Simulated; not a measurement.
Run report: LaAu$_{2}$, single-point calculation

LaAu$_{2}$ (Imma, 6 atoms in the cell), computed with DFT PBE, scalar-relativistic, plane waves, PAW, no spin polarisation.

The structure derives from a Materials Project entry. Figures and captions count atoms from 1; the log counts them from 0 in places.

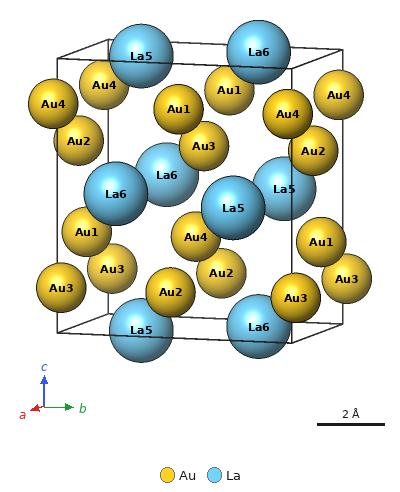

*The structure (spheres-only view of the cell 2 times as large as that of the calculation, set on its symmetry axes, seen slightly off an axis; atoms are numbered from 1 in the order of the input). An atom can appear more than once, as a periodic image.*

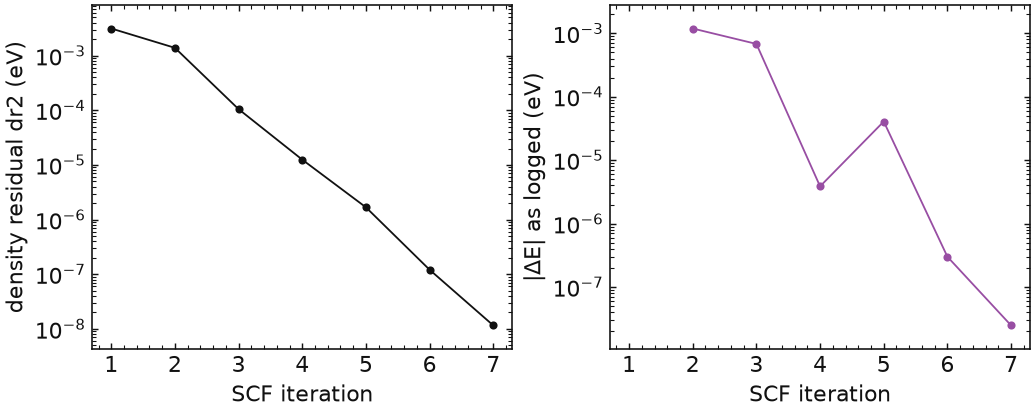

*Convergence of the self-consistent field: density residual dr2 and size of the energy change against the SCF iteration.*

The residual falls at every step.

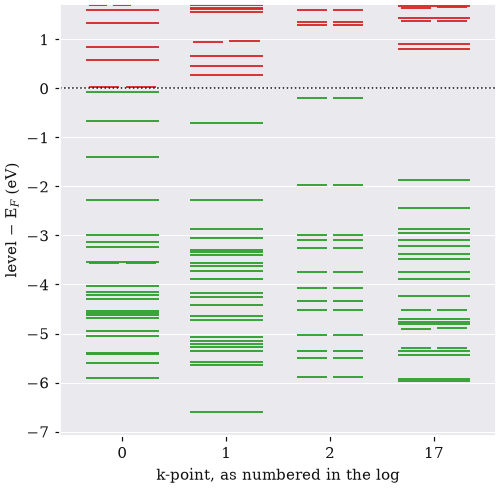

*Kohn–Sham levels near the Fermi level (dotted) at the few k-points that the log prints; levels within 0.02 eV of each other stand side by side.*

The system is metallic on the full mesh.

The input and output of the run follow.

Input:
```yaml
crystal:
  lattice:
    - [-2.37285529, 3.71794683, 4.15242107]
    - [2.37285529, -3.71794683, 4.15242107]
    - [2.37285529, 3.71794683, -4.15242107]
  atoms:
    - { symbol: Au, position: [0.35157821, 0.83439375, 0.51718446] }
    - { symbol: Au, position: [0.64842179, 0.16560625, 0.48281554] }
    - { symbol: Au, position: [0.18279071, 0.16560625, 0.01718446] }
    - { symbol: Au, position: [0.81720929, 0.83439375, 0.98281554] }
    - { symbol: La, position: [0.23354708, 0.48354708, 0.75] }
    - { symbol: La, position: [0.76645292, 0.51645292, 0.25] }
basis:
  ecutwfc: 420
kpoints:
  mp_grid: { grid: [4, 4, 4] }
hamiltonian:
  xc: pbe
scf:
  occupations: { method: gaussian, width: 0.1 }
output:
  forces: true
  stress: true
  eigenvalues: true
```

Run as:
```bash
dft run input.yaml --threads 8 --pin off --max-ram 14336MiB --backend cpu --events-out ev --progress --plain --runs-dir out
```

Output:
```
Engine: dft, aarch64-unknown-linux-gnu
Pseudopotentials: kind: paw
Pseudopotential: Au, paw, valence charge 19, recommended cutoff 420 eV (normal), Au.paw
Pseudopotential: La, paw, valence charge 11, recommended cutoff 420 eV (normal), La.paw
Functional definition: PBE
  parameter kappa = 0.804
  parameter beta = 0.06672455060314922
  exchange = pbe_x(kappa = kappa, mu = beta*pi^2/3)
  correlation = pbe_c(beta = beta)
Crystal: 6 atoms, lattice volume = 146.533 Å³
Basis set: ecut = 420 eV, 2835 PW (Γ), exchange–correlation on 90×90×90 points (8 copies of the dense FFT grid, shifted against one another)
Bands: 59, of which v1, the nominal top of the filled ones, is band 49 counted from 1 (48 counted from 0)
Symmetry: 8 space group operations
Space group: Imma (ITA 74), of the structure as read, at distance tolerance 5.3e-5 Å
k-points: 18 of 64
Non-local potential: Au, projectors of the file, l = 0: 3, l = 1: 2, l = 2: 2, l = 3: 1
Non-local potential: La, projectors of the file, l = 0: 3, l = 1: 2, l = 2: 2, l = 3: 3
PAW form: soft (Blöchl's): semilocal exchange-correlation on the pseudo side does not see the compensation charge
PAW one-centre angular grid: Au, 590 points (default); XC on 64 Gauss nodes
PAW one-centre angular grid: La, 590 points (default); XC on 64 Gauss nodes
Initial density: superposition of atomic densities (neutral atoms: chi_scale 0, normalization atom), corrected by the library's trained network
Initial wavefunctions: pseudopotential atomic-orbital guess
Functional: x = pbe(κ = 0.804, μ = 0.2195149727645171), c = pbe(β = 0.06672455060314922)
SCF iter   1: F=—  HF=-65102.478878 eV  |F-HF|=—  |Δ(HF+E_count)|=         —  Δρ=1.95e-3  dr2=3.14e-3  ethr=1.77e-3  ⟨swp⟩=5.7  Hψ=4137  notcnv=0
preconditioner: auto → Kerker (q_TF=auto, 2.551 Å⁻¹)  [metal: Δε(μ)=0.004 eV  Ē_g=7.821 eV  σ=0.100 eV  W_gap=0.02  n_scr=40 (ndim 8)  ℏωp=24.2 eV  f_vac=0.000  D(μ)=4.40/eV (n_scr^D=36)]
SCF iter   2: F=—  HF=-65102.480068 eV  |F-HF|=—  |Δ(HF+E_count)|=   1.19e-3  Δρ=1.22e-3  dr2=1.39e-3  ethr=3.21e-6  ⟨swp⟩=3.0  Hψ=2566  notcnv=0
SCF iter   3: F=—  HF=-65102.480748 eV  |F-HF|=—  |Δ(HF+E_count)|=   6.80e-4  Δρ=2.47e-4  dr2=1.05e-4  ethr=1.42e-6  ⟨swp⟩=2.0  Hψ=1711  notcnv=0
SCF iter   4: F=—  HF=-65102.480752 eV  |F-HF|=—  |Δ(HF+E_count)|=   3.87e-6  Δρ=9.45e-5  dr2=1.25e-5  ethr=1.07e-7  ⟨swp⟩=2.0  Hψ=1727  notcnv=0
SCF iter   5: F=—  HF=-65102.480711 eV  |F-HF|=—  |Δ(HF+E_count)|=   4.07e-5  Δρ=2.69e-5  dr2=1.68e-6  ethr=1.27e-8  ⟨swp⟩=2.1  Hψ=1753  notcnv=0
SCF iter   6: F=—  HF=-65102.480711 eV  |F-HF|=—  |Δ(HF+E_count)|=   3.01e-7  Δρ=8.02e-6  dr2=1.21e-7  ethr=1.72e-9  ⟨swp⟩=2.0  Hψ=1733  notcnv=0
SCF iter   7: F=-65102.480711 eV  HF=-65102.480711 eV  |F-HF|=1.15e-9  |Δ(HF+E_count)|=   2.49e-8  Δρ=2.29e-6  dr2=1.16e-8  ethr=1.02e-10  ⟨swp⟩=11.7  Hψ=5173  notcnv=0
SCF 1 converged in 7 iterations: F = -65102.480711 eV  dr2 = 1.16e-8
  greatest PAW one-centre occupation: 1.000 electrons in one spin orbital (limit 2), on the Au atom at site 3 (counted from 0), in its partial waves of l = 0
SCF converged after 7 iterations
Free energy (F): -65102.480711 eV
Harris-Foulkes:  -65102.480711 eV  (|F-HF|=1.15e-9)
Internal energy: -65102.458932 eV  (E = F + TS)
E sigma→0 (E₀):  -65102.469822 eV
Entropy (-TS):   -0.021779 eV (-3.630 meV/atom)
Fermi energy:    15.132187 eV
--- Per-component energies (eV) ---
  E_band       = -1262.945126
  E_kinetic    = 2802.293783
  E_local      = -10402.160760  (includes V_loc(G=0)·N_el)
  E_nonlocal   = 479.732310
  E_hartree    = 4413.944312
  E_xc         = -1192.907398
  E_vxc        = -1398.703316  (∫ρ·V_xc dr)
  E_paw        = -49657.258263  (= ΣΔE_a)
  E_vpaw       = -1571.998346  (= ΣTr[D̂ρ^β])
  E_aug_tail   = 0.005585  (compensation charges beyond the density's cutoff)
  E_ewald      = -11546.108501
  E_smearing   = -0.021779  (= −TS)
  E_closure    = 0.000000  (closes the sum)
  Σ components = -65102.480711   (vs F -65102.480711, Δ=0.00e0)
--- Forces (eV/Å), atoms counted from 1 ---
  atom   1  Au     0.00000000    -0.00486253     0.01038949
  atom   2  Au    -0.00000000     0.00486253    -0.01038949
  atom   3  Au    -0.00000000    -0.00486253    -0.01038949
  atom   4  Au     0.00000000     0.00486253     0.01038949
  atom   5  La     0.00000000     0.00000000     0.04351254
  atom   6  La    -0.00000000     0.00000000    -0.04351254
  max |Σ_I F_I| component: 6.94e-18 eV/Å
--- Stress (GPa, compression-positive) ---
        1.042762       0.000000      -0.000000
        0.000000       0.208490      -0.000000
       -0.000000      -0.000000       0.853859
  P = ⅓ Tr σ = 0.7017 GPa (7.017 kbar)
--- Band table (eV; the first three rows and the last of 18) ---
  k-point 0: bands = ["-90.5059", "-90.5019", "-90.4977", "-90.4939", "-42.0050", "-41.9971", "-41.9965", "-41.9590", "-41.9268", "-41.9172", "-41.9117", "-41.8943", "-41.8938", "-41.8660", "-41.8610", "-41.8570", "-17.8343", "-17.7559", "-1.9710", "-1.5172", "-1.5045", "-1.4967", "-1.4498", "-1.1869", "7.8171", "9.2151", "9.5208", "9.7193", "9.7441", "10.0899", "10.1775", "10.4581", "10.5178", "10.5483", "10.5817", "10.8311", "10.9246", "10.9890", "11.1080", "11.5642", "11.5796", "11.5962", "11.9056", "12.0087", "12.1415", "12.8535", "13.7283", "14.4680", "15.0487", "15.1536", "15.1588", "15.7146", "15.9698", "16.4709", "16.7319", "16.8369", "16.8399", "16.8480", "16.8958"]
  k-point 1: bands = ["-90.5047", "-90.5007", "-90.4989", "-90.4951", "-42.0088", "-42.0004", "-41.9862", "-41.9405", "-41.9312", "-41.9140", "-41.9127", "-41.9083", "-41.8970", "-41.8770", "-41.8577", "-41.8518", "-17.8203", "-17.7657", "-1.8616", "-1.5627", "-1.5198", "-1.5095", "-1.4811", "-1.3147", "8.5355", "9.4807", "9.5418", "9.7830", "9.8497", "9.9119", "9.9840", "10.0631", "10.4034", "10.4934", "10.7117", "10.8854", "10.9510", "11.2466", "11.4027", "11.5189", "11.5700", "11.7319", "11.8021", "11.8265", "12.0805", "12.2570", "12.8592", "14.4218", "15.3993", "15.5834", "15.7911", "16.0802", "16.0982", "16.6883", "16.7419", "16.7666", "16.8369", "16.8883", "16.9204"]
  k-point 2: bands = ["-90.5018", "-90.5018", "-90.4979", "-90.4979", "-42.0075", "-42.0075", "-41.9581", "-41.9581", "-41.9148", "-41.9148", "-41.9076", "-41.9076", "-41.9031", "-41.9031", "-41.8518", "-41.8518", "-17.7908", "-17.7908", "-1.6087", "-1.6087", "-1.5808", "-1.5808", "-1.4924", "-1.4924", "9.2517", "9.2517", "9.6335", "9.6335", "9.7853", "9.7853", "10.0979", "10.0979", "10.6078", "10.6078", "10.7908", "10.7908", "11.0700", "11.0700", "11.3840", "11.3840", "11.8695", "11.8695", "12.0297", "12.0297", "12.1458", "12.1458", "13.1611", "13.1611", "14.9387", "14.9387", "16.4320", "16.4320", "16.4772", "16.4772", "16.7306", "16.7306", "16.8914", "16.8914", "16.9514"]
  k-point 17: bands = ["-90.5058", "-90.5020", "-90.4978", "-90.4938", "-42.0056", "-41.9966", "-41.9960", "-41.9595", "-41.9318", "-41.9110", "-41.9062", "-41.8996", "-41.8960", "-41.8656", "-41.8601", "-41.8574", "-17.8245", "-17.7616", "-2.0347", "-1.6744", "-1.5289", "-1.4033", "-1.3996", "-1.1878", "9.1640", "9.2031", "9.6957", "9.7834", "9.8322", "9.8329", "10.2287", "10.2451", "10.3170", "10.3601", "10.4240", "10.6051", "10.6133", "10.9049", "11.2405", "11.3783", "11.6456", "11.7459", "11.9186", "12.0338", "12.1797", "12.2665", "12.6950", "13.2594", "15.9450", "16.0437", "16.5011", "16.5058", "16.5775", "16.7795", "16.7953", "16.8178", "16.8816", "16.9289", "16.9929"]
```

Results in brief:

| quantity | value |
| --- | --- |
| outcome | converged |
| space group (tolerance 0.01 Å) | Imma (74) |
| electrons treated | 98 |
| free energy | −65102.4807 eV |
| Fermi energy | 15.132 eV |
| gap on the k-point mesh | none (metallic) |
| pressure | 0.70 GPa |
| largest force (length of the vector) | 0.044 eV/Å |
| hardware | 8 threads of Arm Neoverse V2, 24 GiB of memory available, shared host |
| wall time | 1.2 s (CPU time 7.8 s) |
| peak memory | 0.75 GiB |

Spin–orbit coupling is left out, which matters for Au.
